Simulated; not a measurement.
# CaZn₂P₂ seen along its three axes

CaZn₂P₂, trigonal, space group P3̄m1 (No. 164); a = 4.013 Å and c = 6.811 Å. The picture shows the structure after relaxing cell and atoms with r²SCAN.

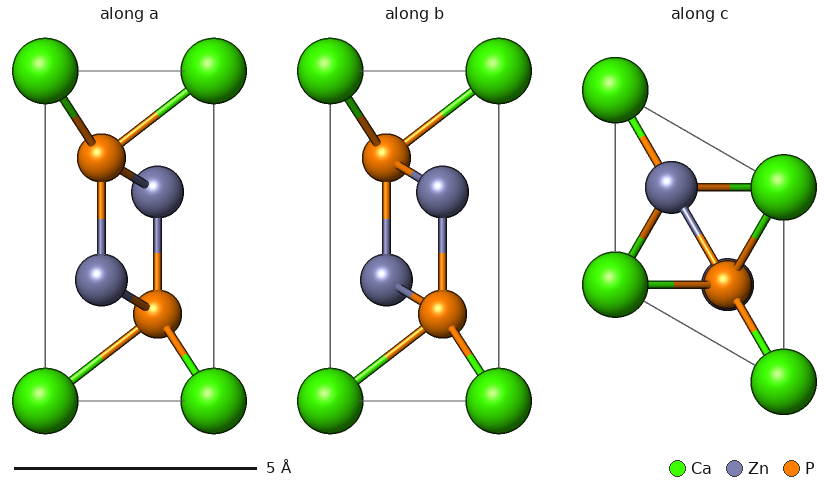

Down c the outline of the cell is a rhombus with angles of 60° and 120°, 4.01 Å on a side. The other two views show the cell's height c = 6.81 Å.

Atoms that lie behind one another merge in such a view: the 12 balls drawn show at 8 places down a, 8 places down b and 6 places down c.

The structure is taken as given: this run doesn't tell whether it is the form that the compound takes at room conditions.

Cost of the run (cell relaxation, r2SCAN, CaZn2P2, 5 atoms, k-mesh 8×8×4, cutoff 500 eV): 38 s of wall time on 1 thread of Arm Neoverse V1, shared host.
